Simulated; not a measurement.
# C₂H₉InSi: a spread of methods and bases

How do the results and run time of C₂H₉InSi respond when the settings are drawn wide?

Computed with an electronic-structure code, Gaussian basis. Level: the settings change from run to run.

### 1 The geometry

An earlier PBE0-D4 in a triple-zeta def2 set relaxation fixed the geometry. In takes a core potential in def2 sets; no spin-orbit term is included.

SMILES `[CH3][In]([CH3])[SiH3]`, 13 atoms, charge 0, spin multiplicity 1.

Atoms are counted from 1 here; the program's logs count them from 0.

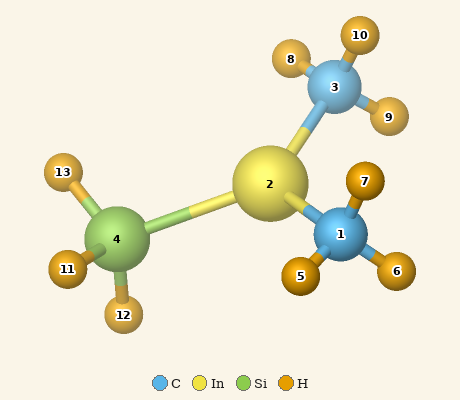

The structure; carbon blue, indium yellow, silicon green, hydrogen amber; atoms are numbered from 1 in the order of the file.

As a file:

```
C    -0.33076    2.13809   -0.55079
In    0.08595    0.09802    0.03486
C     1.59935   -0.21139    1.54901
Si   -1.21339   -1.88777   -0.98984
H    -1.01019    2.19115   -1.40113
H    -0.78078    2.67159    0.29058
H     0.60024    2.64983   -0.80513
H     1.84140   -1.26597    1.67866
H     1.24252    0.18515    2.50324
H     2.50816    0.33403    1.28479
H    -1.68195   -1.61710   -2.37926
H    -2.42908   -2.17634   -0.17206
H    -0.41097   -3.14398   -1.02821
```

### 2 wB97X-V/ANO-RCC-VTZP

Contents of in.yaml:

```yaml
crystal:
  periodic: [false, false, false]
  atoms:
    - {symbol: C, position_ang: [-0.330763, 2.138091, -0.550791]}
    - {symbol: In, position_ang: [0.085946, 0.098017, 0.034860]}
    - {symbol: C, position_ang: [1.599348, -0.211391, 1.549006]}
    - {symbol: Si, position_ang: [-1.213390, -1.887769, -0.989839]}
    - {symbol: H, position_ang: [-1.010189, 2.191148, -1.401130]}
    - {symbol: H, position_ang: [-0.780777, 2.671588, 0.290585]}
    - {symbol: H, position_ang: [0.600242, 2.649835, -0.805134]}
    - {symbol: H, position_ang: [1.841399, -1.265971, 1.678656]}
    - {symbol: H, position_ang: [1.242516, 0.185148, 2.503238]}
    - {symbol: H, position_ang: [2.508163, 0.334028, 1.284792]}
    - {symbol: H, position_ang: [-1.681946, -1.617104, -2.379264]}
    - {symbol: H, position_ang: [-2.429081, -2.176337, -0.172065]}
    - {symbol: H, position_ang: [-0.410968, -3.143983, -1.028213]}
basis:
  gaussian: {orbitals: ANO-RCC-VTZP}
hamiltonian: {xc: {name: wB97X-V}}
output: {forces: true}
```

Started as:

```bash
> dft run in.yaml --threads 4 --pin off --events-out ev --progress --plain --max-ram 10444MiB
```

The log of the run, cut to the lines that bear on the results:

```text
Functional definition: wB97X-V
  name "wB97X-V"
  cite "Mardirossian & Head-Gordon, Phys. Chem. Chem. Phys. 16, 9904 (2014) doi:10.1039/C3CP54374A"
  cite "Becke, J. Chem. Phys. 107, 8554 (1997) doi:10.1063/1.475007"
  cite "Vydrov & Van Voorhis, J. Chem. Phys. 133, 244103 (2010) doi:10.1063/1.3521275"
[...]
      + integral(e_c_pw_opposite_spin*poly(b97_u_opposite, cos0, cos1)) + vv10(b, c)
2008 factors; their error is unknown
526 factors; integrals over basis functions are off by at most 8.5e-6 eV
[...]
mean field -170135.52748411 eV, -6252.3653130387 hartree, gradient 1.6e-5 eV, S^2 0.000000; 0 other end points of the search recorded, 0 dependent functions left out
[...]
reference -170135.52748007 eV, -6252.3653128899 hartree; 42, 42 occupied and 246, 246 virtual orbitals, 2008 factors
Total energy: -170135.52748007 eV, -6252.3653128899 hartree
Relativity: scalar
Atom 0 at    -0.330763     2.138091    -0.550791 Å, force     0.027185    -0.121152     0.037737 eV/Å
Atom 1 at     0.085946     0.098017     0.034860 Å, force     0.012362     0.013564     0.003782 eV/Å
Atom 2 at     1.599348    -0.211391     1.549006 Å, force    -0.090548     0.022250    -0.090354 eV/Å
Atom 3 at    -1.213390    -1.887769    -0.989839 Å, force    -0.020772    -0.019311    -0.001732 eV/Å
Atom 4 at    -1.010189     2.191148    -1.401130 Å, force    -0.008643     0.022742    -0.012432 eV/Å
Atom 5 at    -0.780777     2.671588     0.290585 Å, force    -0.006856     0.025531    -0.003384 eV/Å
Atom 6 at     0.600242     2.649835    -0.805134 Å, force    -0.002034     0.024724    -0.007466 eV/Å
Atom 7 at     1.841399    -1.265971     1.678656 Å, force     0.018699    -0.010496     0.017059 eV/Å
Atom 8 at     1.242516     0.185148     2.503238 Å, force     0.015797    -0.002168     0.021298 eV/Å
Atom 9 at     2.508163     0.334028     1.284792 Å, force     0.019781    -0.001922     0.016576 eV/Å
Atom 10 at    -1.681946    -1.617104    -2.379264 Å, force     0.017934    -0.004689     0.044148 eV/Å
Atom 11 at    -2.429081    -2.176337    -0.172065 Å, force     0.038803     0.008224    -0.027311 eV/Å
Atom 12 at    -0.410968    -3.143983    -1.028213 Å, force    -0.021708     0.042702     0.002080 eV/Å
Dipole moment:     0.104974     0.152057     0.072904 e Å
```

Run time: 17 s. Hardware: 4 threads of AMD EPYC 9R45, shared host; peak memory 2 GiB.

Largest force 0.130 eV/Å, dipole 0.95 D.

### 3 r2SCANh/def2-mTZVPP

This run has coordinates scaled by 0.92, D3(BJ) with three-body dispersion.

Contents of in.yaml:

```yaml
crystal:
  periodic: [false, false, false]
  atoms:
    - {symbol: C, position_ang: [-0.304302, 1.967043, -0.506728]}
    - {symbol: In, position_ang: [0.079071, 0.090176, 0.032072]}
    - {symbol: C, position_ang: [1.471400, -0.194480, 1.425085]}
    - {symbol: Si, position_ang: [-1.116319, -1.736747, -0.910652]}
    - {symbol: H, position_ang: [-0.929374, 2.015856, -1.289040]}
    - {symbol: H, position_ang: [-0.718315, 2.457861, 0.267338]}
    - {symbol: H, position_ang: [0.552223, 2.437848, -0.740723]}
    - {symbol: H, position_ang: [1.694087, -1.164693, 1.544363]}
    - {symbol: H, position_ang: [1.143115, 0.170336, 2.302979]}
    - {symbol: H, position_ang: [2.307510, 0.307306, 1.182009]}
    - {symbol: H, position_ang: [-1.547390, -1.487736, -2.188923]}
    - {symbol: H, position_ang: [-2.234755, -2.002230, -0.158300]}
    - {symbol: H, position_ang: [-0.378091, -2.892465, -0.945956]}
basis:
  gaussian: {orbitals: def2-mTZVPP}
hamiltonian: {xc: {name: r2SCANh}, dispersion: d3bjatm}
output: {forces: true}
```

Same command.

The log of the run, cut to the lines that bear on the results:

```text
Functional definition: r2SCANh
  name "r2SCANh"
  cite "Bursch, Neugebauer, Ehlert & Grimme, J. Chem. Phys. 156, 134105 (2022) doi:10.1063/5.0086040"
  cite "Furness, Kaplan, Ning, Perdew & Sun, J. Phys. Chem. Lett. 11, 8208 (2020) doi:10.1021/acs.jpclett.0c02405"
  cite "Furness, Kaplan, Ning, Perdew & Sun, J. Phys. Chem. Lett. 11, 9248 (2020) doi:10.1021/acs.jpclett.0c03077"
  parent r2scan
[...]
1460 factors; integrals over basis functions are off by at most 1.3e-3 eV
[...]
mean field -15269.98106059 eV, -561.1614536117 hartree, gradient 5.6e-5 eV, S^2 0.000000; 0 other end points of the search recorded, 0 dependent functions left out
[...]
reference -15269.98107680 eV, -561.1614542073 hartree; 28, 28 occupied and 118, 118 virtual orbitals, 1460 factors
Total energy: -15270.06530180 eV, -561.1645494191 hartree
[...]
Atom 3 at    -1.116319    -1.736747    -0.910652 Å, force     0.502111     0.592339     0.193601 eV/Å
Atom 4 at    -0.929374     2.015856    -1.289040 Å, force    -2.358826     0.298926    -2.943648 eV/Å
Atom 5 at    -0.718315     2.457861     0.267338 Å, force    -1.533418     1.918642     2.843727 eV/Å
Atom 6 at     0.552223     2.437848    -0.740723 Å, force     3.160040     1.857337    -0.867589 eV/Å
Atom 7 at     1.694087    -1.164693     1.544363 Å, force     0.910439    -3.633432     0.537169 eV/Å
Atom 8 at     1.143115     0.170336     2.302979 Å, force    -1.135921     1.352989     3.315685 eV/Å
Atom 9 at     2.307510     0.307306     1.182009 Å, force     3.167402     1.871679    -0.810480 eV/Å
Atom 10 at    -1.547390    -1.487736    -2.188923 Å, force    -0.881370     0.473176    -2.543881 eV/Å
Atom 11 at    -2.234755    -2.002230    -0.158300 Å, force    -2.212795    -0.523131     1.491180 eV/Å
Atom 12 at    -0.378091    -2.892465    -0.945956 Å, force     1.443771    -2.319560    -0.071991 eV/Å
Dipole moment:     0.112818     0.174187     0.090862 e Å
```

Wall time 1.9 s (4 threads of AMD EPYC 9R45, shared host); peak memory 0.41 GiB.

Largest force 3.784 eV/Å, dipole 1.09 D.

### 4 MP2/def2-SVP

Set apart from the defaults: atoms shaken by 0.15 Å, correlated electrons set to all, high accuracy.

Contents of in.yaml:

```yaml
crystal:
  periodic: [false, false, false]
  atoms:
    - {symbol: C, position_ang: [-0.339238, 2.086140, -0.551449]}
    - {symbol: In, position_ang: [-0.043693, 0.226121, 0.111795]}
    - {symbol: C, position_ang: [1.554823, -0.229308, 1.550973]}
    - {symbol: Si, position_ang: [-1.141921, -1.789569, -1.067991]}
    - {symbol: H, position_ang: [-1.122572, 2.253168, -1.368759]}
    - {symbol: H, position_ang: [-0.618456, 2.609607, 0.283473]}
    - {symbol: H, position_ang: [0.499593, 2.798193, -0.872705]}
    - {symbol: H, position_ang: [1.991153, -1.032050, 1.793072]}
    - {symbol: H, position_ang: [1.321270, 0.503613, 2.510718]}
    - {symbol: H, position_ang: [2.569684, 0.203911, 1.352367]}
    - {symbol: H, position_ang: [-1.420779, -1.836571, -2.513923]}
    - {symbol: H, position_ang: [-2.639889, -2.009261, -0.174255]}
    - {symbol: H, position_ang: [-0.474096, -3.060220, -0.606298]}
basis:
  gaussian: {orbitals: def2-SVP}
hamiltonian: {xc: {name: HF}}
correlation: {method: mp2, electrons: all}
accuracy: high
```

Same command.

The log of the run:

```text
Functional definition: HF
  name "HF"
  cite "Fock, Z. Phys. 61, 126 (1930) doi:10.1007/BF01340294"
  parent pbe
  exchange = exact_x
  correlation = 0
2832 factors; integrals over basis functions are off by at most 1.2e-8 eV
mean field evaluation 1: about -15203.3588 eV, gradient 3.3e1 eV
mean field evaluation 2: about -15203.4480 eV, gradient 3.3e1 eV
mean field evaluation 4: about -15206.8926 eV, gradient 2.9e0 eV
mean field evaluation 8: about -15206.9444 eV, gradient 1.6e-1 eV
mean field -15206.94456059 eV, -558.8449049646 hartree, gradient 6.6e-8 eV, S^2 0.000000; 0 other end points of the search recorded, 0 dependent functions left out
reference -15206.94456059 eV, -558.8449049646 hartree; 28, 28 occupied and 89, 89 virtual orbitals, 2832 factors
second order -14.36728908 eV of doubles, -0.00000000 eV of singles
Total energy: -15221.31184967 eV, -559.3728930997 hartree
```

Run time: 1.2 s. Hardware: 4 threads of AMD EPYC 9R45, shared host; peak memory 0.49 GiB.

### 5 B2GP-PLYP/def2-mTZVPP

Options: relativity set to scalar.

Contents of in.yaml:

```yaml
crystal:
  periodic: [false, false, false]
  atoms:
    - {symbol: C, position_ang: [-0.330763, 2.138091, -0.550791]}
    - {symbol: In, position_ang: [0.085946, 0.098017, 0.034860]}
    - {symbol: C, position_ang: [1.599348, -0.211391, 1.549006]}
    - {symbol: Si, position_ang: [-1.213390, -1.887769, -0.989839]}
    - {symbol: H, position_ang: [-1.010189, 2.191148, -1.401130]}
    - {symbol: H, position_ang: [-0.780777, 2.671588, 0.290585]}
    - {symbol: H, position_ang: [0.600242, 2.649835, -0.805134]}
    - {symbol: H, position_ang: [1.841399, -1.265971, 1.678656]}
    - {symbol: H, position_ang: [1.242516, 0.185148, 2.503238]}
    - {symbol: H, position_ang: [2.508163, 0.334028, 1.284792]}
    - {symbol: H, position_ang: [-1.681946, -1.617104, -2.379264]}
    - {symbol: H, position_ang: [-2.429081, -2.176337, -0.172065]}
    - {symbol: H, position_ang: [-0.410968, -3.143983, -1.028213]}
basis:
  gaussian: {orbitals: def2-mTZVPP}
hamiltonian: {xc: {name: B2GP-PLYP}, pseudopotentials: {relativity: scalar}}
output: {forces: true}
```

Launched as before.

The log of the run, cut to the lines that bear on the results:

```text
Functional definition: B2GP-PLYP
  name "B2GP-PLYP"
  cite "Karton, Tarnopolsky, Lamère, Schatz & Martin, J. Phys. Chem. A 112, 12868 (2008) doi:10.1021/jp801805p"
  cite "Becke, Phys. Rev. A 38, 3098 (1988) doi:10.1103/PhysRevA.38.3098"
  cite "Lee, Yang & Parr, Phys. Rev. B 37, 785 (1988) doi:10.1103/PhysRevB.37.785"
[...]
1481 factors; integrals over basis functions are off by at most 1.2e-3 eV
[...]
mean field -15265.00389028 eV, -560.9785459765 hartree, gradient 4.3e-6 eV, S^2 0.000000; 0 other end points of the search recorded, 0 dependent functions left out
11 core orbitals not correlated: weight in the atoms' cores, before any rotation towards them, 1.000 or more for the frozen orbitals, at most 0.000 for the correlated occupied ones
reference -15265.00405050 eV, -560.9785518646 hartree; 17, 17 occupied and 118, 118 virtual orbitals, 1481 factors
[...]
Atom 3 at    -1.213390    -1.887769    -0.989839 Å, force    -0.185999    -0.271174    -0.131166 eV/Å
Atom 4 at    -1.010189     2.191148    -1.401130 Å, force     0.073758     0.027886     0.088019 eV/Å
Atom 5 at    -0.780777     2.671588     0.290585 Å, force     0.039005    -0.034257    -0.104032 eV/Å
Atom 6 at     0.600242     2.649835    -0.805134 Å, force    -0.111877    -0.033310     0.014282 eV/Å
Atom 7 at     1.841399    -1.265971     1.678656 Å, force    -0.001228     0.117717     0.008609 eV/Å
Atom 8 at     1.242516     0.185148     2.503238 Å, force     0.057665    -0.054073    -0.085249 eV/Å
Atom 9 at     2.508163     0.334028     1.284792 Å, force    -0.080956    -0.071789     0.046422 eV/Å
Atom 10 at    -1.681946    -1.617104    -2.379264 Å, force     0.073017    -0.048949     0.220351 eV/Å
Atom 11 at    -2.429081    -2.176337    -0.172065 Å, force     0.187109     0.038403    -0.132760 eV/Å
Atom 12 at    -0.410968    -3.143983    -1.028213 Å, force    -0.132018     0.197131     0.002412 eV/Å
Dipole moment:     0.101034     0.147483     0.071483 e Å
```

It took 3 s on 4 threads of AMD EPYC 9R45, shared host; peak memory 0.55 GiB.

Largest force 0.354 eV/Å, dipole 0.92 D.

### 6 B97M-V/def2-mTZVP

Set apart from the defaults: atoms shaken by 0.08 Å.

Contents of in.yaml:

```yaml
crystal:
  periodic: [false, false, false]
  atoms:
    - {symbol: C, position_ang: [-0.387622, 2.055863, -0.523296]}
    - {symbol: In, position_ang: [0.079804, 0.227792, 0.105896]}
    - {symbol: C, position_ang: [1.634691, -0.303711, 1.482233]}
    - {symbol: Si, position_ang: [-1.175328, -1.831370, -0.973179]}
    - {symbol: H, position_ang: [-1.020729, 2.300549, -1.310511]}
    - {symbol: H, position_ang: [-0.824218, 2.768014, 0.250000]}
    - {symbol: H, position_ang: [0.609216, 2.583156, -0.697711]}
    - {symbol: H, position_ang: [2.038168, -1.402121, 1.569026]}
    - {symbol: H, position_ang: [1.257335, 0.204884, 2.580947]}
    - {symbol: H, position_ang: [2.505681, 0.384252, 1.230375]}
    - {symbol: H, position_ang: [-1.686947, -1.822020, -2.269250]}
    - {symbol: H, position_ang: [-2.534223, -2.085804, -0.037293]}
    - {symbol: H, position_ang: [-0.421868, -3.053370, -0.980177]}
basis:
  gaussian: {orbitals: def2-mTZVP}
hamiltonian: {xc: {name: B97M-V}}
```

Launched as before.

The log of the run, cut to the lines that bear on the results:

```text
Functional definition: B97M-V
  name "B97M-V"
  cite "Mardirossian & Head-Gordon, J. Chem. Phys. 142, 074111 (2015) doi:10.1063/1.4907719"
  cite "Becke, J. Chem. Phys. 107, 8554 (1997) doi:10.1063/1.475007"
  cite "Vydrov & Van Voorhis, J. Chem. Phys. 133, 244103 (2010) doi:10.1063/1.3521275"
  # Of w^i u^j: cxij and so on, Table III.
[...]
  gx(w, u) = cx00 + cx01*u + cx02*u^2 + (cx10 + cx11*u)*w
  gss(w, u) = css00 + css02*u^2 + css10*w + (css32*w^3 + css42*w^4)*u^2
  gos(w, u) = cos00 + cos01*u + cos03*u^3 + cos10*w + cos32*w^3*u^2
[...]
      + integral(e_c_pw_mod_opposite_spin*gos(b97_w_opposite, b97_u_opposite)) + vv10(b, c)
1342 factors; their error is unknown
[...]
mean field -15268.98630627 eV, -561.1248970648 hartree, gradient 3.2e-5 eV, S^2 0.000000; 0 other end points of the search recorded, 0 dependent functions left out
reference -15268.98639009 eV, -561.1249001450 hartree; 28, 28 occupied and 95, 95 virtual orbitals, 1342 factors
Total energy: -15268.98639009 eV, -561.1249001450 hartree
```

It took 2.2 s on 4 threads of AMD EPYC 9R45, shared host; peak memory 0.29 GiB.

### 7 B97M-V/def2-mTZVP

Set apart from the defaults: multiplicity 3, atoms shaken by 0.08 Å, high accuracy.

Contents of in.yaml:

```yaml
crystal:
  periodic: [false, false, false]
  atoms:
    - {symbol: C, position_ang: [-0.347052, 2.255901, -0.558196]}
    - {symbol: In, position_ang: [0.121309, -0.085815, -0.069352]}
    - {symbol: C, position_ang: [1.705816, -0.214908, 1.600453]}
    - {symbol: Si, position_ang: [-1.122391, -1.930921, -0.943768]}
    - {symbol: H, position_ang: [-1.020973, 2.173565, -1.385351]}
    - {symbol: H, position_ang: [-0.684439, 2.580024, 0.388707]}
    - {symbol: H, position_ang: [0.541674, 2.577453, -0.930610]}
    - {symbol: H, position_ang: [1.824947, -1.263789, 1.719356]}
    - {symbol: H, position_ang: [1.255217, 0.187597, 2.379293]}
    - {symbol: H, position_ang: [2.506911, 0.401204, 1.256648]}
    - {symbol: H, position_ang: [-1.665334, -1.728698, -2.385344]}
    - {symbol: H, position_ang: [-2.507095, -2.092574, -0.196119]}
    - {symbol: H, position_ang: [-0.405670, -3.147934, -1.127309]}
basis:
  gaussian: {orbitals: def2-mTZVP}
magnetization: {spin_polarized: true, initial_magnetization: 2}
hamiltonian: {xc: {name: B97M-V}}
accuracy: high
```

Launched as before.

The log of the run, cut to the lines that bear on the results:

```text
Functional definition: B97M-V
  name "B97M-V"
  cite "Mardirossian & Head-Gordon, J. Chem. Phys. 142, 074111 (2015) doi:10.1063/1.4907719"
  cite "Becke, J. Chem. Phys. 107, 8554 (1997) doi:10.1063/1.475007"
  cite "Vydrov & Van Voorhis, J. Chem. Phys. 133, 244103 (2010) doi:10.1063/1.3521275"
  # Of w^i u^j: cxij and so on, Table III.
[...]
  gx(w, u) = cx00 + cx01*u + cx02*u^2 + (cx10 + cx11*u)*w
  gss(w, u) = css00 + css02*u^2 + css10*w + (css32*w^3 + css42*w^4)*u^2
  gos(w, u) = cos00 + cos01*u + cos03*u^3 + cos10*w + cos32*w^3*u^2
[...]
      + integral(e_c_pw_mod_opposite_spin*gos(b97_w_opposite, b97_u_opposite)) + vv10(b, c)
2675 factors; integrals over basis functions are off by at most 7.4e-9 eV
[...]
mean field -15266.14943861 eV, -561.0206441011 hartree, gradient 4.3e-8 eV, S^2 2.012680; 6 other end points of the search recorded, 0 dependent functions left out
reference -15266.14944966 eV, -561.0206445074 hartree; 29, 27 occupied and 94, 96 virtual orbitals, 2675 factors
Total energy: -15266.14944966 eV, -561.0206445074 hartree
```

Wall time 22 s (4 threads of AMD EPYC 9R45, shared host); peak memory 1.5 GiB.

⟨S²⟩ 2.013.

### 8 B2GP-PLYP/x2c-TZVPPall

This run has charge +1, multiplicity 2.

Contents of in.yaml:

```yaml
crystal:
  periodic: [false, false, false]
  atoms:
    - {symbol: C, position_ang: [-0.330763, 2.138091, -0.550791]}
    - {symbol: In, position_ang: [0.085946, 0.098017, 0.034860]}
    - {symbol: C, position_ang: [1.599348, -0.211391, 1.549006]}
    - {symbol: Si, position_ang: [-1.213390, -1.887769, -0.989839]}
    - {symbol: H, position_ang: [-1.010189, 2.191148, -1.401130]}
    - {symbol: H, position_ang: [-0.780777, 2.671588, 0.290585]}
    - {symbol: H, position_ang: [0.600242, 2.649835, -0.805134]}
    - {symbol: H, position_ang: [1.841399, -1.265971, 1.678656]}
    - {symbol: H, position_ang: [1.242516, 0.185148, 2.503238]}
    - {symbol: H, position_ang: [2.508163, 0.334028, 1.284792]}
    - {symbol: H, position_ang: [-1.681946, -1.617104, -2.379264]}
    - {symbol: H, position_ang: [-2.429081, -2.176337, -0.172065]}
    - {symbol: H, position_ang: [-0.410968, -3.143983, -1.028213]}
basis:
  gaussian: {orbitals: x2c-TZVPPall}
total_charge: 1
magnetization: {spin_polarized: true, initial_magnetization: 1}
hamiltonian: {xc: {name: B2GP-PLYP}}
output: {forces: true}
```

The command is unchanged.

The log of the run, cut to the lines that bear on the results:

```text
Functional definition: B2GP-PLYP
  name "B2GP-PLYP"
  cite "Karton, Tarnopolsky, Lamère, Schatz & Martin, J. Phys. Chem. A 112, 12868 (2008) doi:10.1021/jp801805p"
  cite "Becke, Phys. Rev. A 38, 3098 (1988) doi:10.1103/PhysRevA.38.3098"
  cite "Lee, Yang & Parr, Phys. Rev. B 37, 785 (1988) doi:10.1103/PhysRevB.37.785"
[...]
1877 factors; integrals over basis functions are off by at most 1.2e-3 eV
[...]
mean field -170100.56793120 eV, -6251.0805731656 hartree, gradient 2.5e-6 eV, S^2 0.775779; 2 other end points of the search recorded, 0 dependent functions left out
25 core orbitals not correlated: weight in the atoms' cores, before any rotation towards them, 1.000 or more for the frozen orbitals, at most 0.000 for the correlated occupied ones
reference -170100.56808357 eV, -6251.0805787650 hartree; 17, 16 occupied and 248, 249 virtual orbitals, 1877 factors
[...]
Atom 3 at    -1.213390    -1.887769    -0.989839 Å, force    -2.654807    -2.562716    -2.234599 eV/Å
Atom 4 at    -1.010189     2.191148    -1.401130 Å, force     0.203743     0.238858     0.259880 eV/Å
Atom 5 at    -0.780777     2.671588     0.290585 Å, force    -0.029304    -0.800177     0.284705 eV/Å
Atom 6 at     0.600242     2.649835    -0.805134 Å, force     0.393299    -0.943968     0.080692 eV/Å
Atom 7 at     1.841399    -1.265971     1.678656 Å, force     0.354807     0.287353     0.383475 eV/Å
Atom 8 at     1.242516     0.185148     2.503238 Å, force     0.251272    -0.202429    -0.015091 eV/Å
Atom 9 at     2.508163     0.334028     1.284792 Å, force    -0.017704    -0.207289     0.141629 eV/Å
Atom 10 at    -1.681946    -1.617104    -2.379264 Å, force     0.385781     0.430752     0.378890 eV/Å
Atom 11 at    -2.429081    -2.176337    -0.172065 Å, force     0.500899     0.698363     0.359097 eV/Å
Atom 12 at    -0.410968    -3.143983    -1.028213 Å, force     0.613771     0.773009     0.408583 eV/Å
Dipole moment:    -0.665349    -0.177113    -0.622119 e Å
```

Run time: 38 s. Hardware: 4 threads of AMD EPYC 9R45, shared host; peak memory 1.6 GiB.

Largest force 5.367 eV/Å, ⟨S²⟩ 0.776.

[end of part 1 of 2]
